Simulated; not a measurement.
# HgSe: electron bands, by element

HgSe (space group F4̄3m, No. 216), with a = 6.063 Å. An LDA calculation with spin–orbit coupling by the program (a plane-wave cutoff of 420 eV and 12 × 12 × 12 k-points). The size of the dots shows how much of each state lies on each element, as shares of the weight projected on atoms.

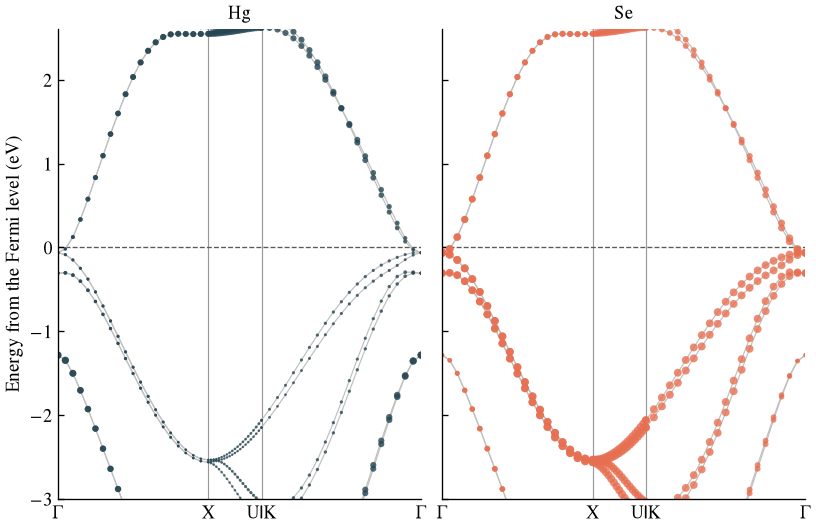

Within 0.3 eV of the Fermi level the states on these lines have 84 % of their weight on Se and 16 % on Hg.

Cost of the run (SCF and bands, LDA, spin-orbit, HgSe, 2 atoms, k-mesh 12×12×12, cutoff 420 eV): 18 s of wall time on 4 threads of AMD EPYC 7R43 (Zen 3), shared host.
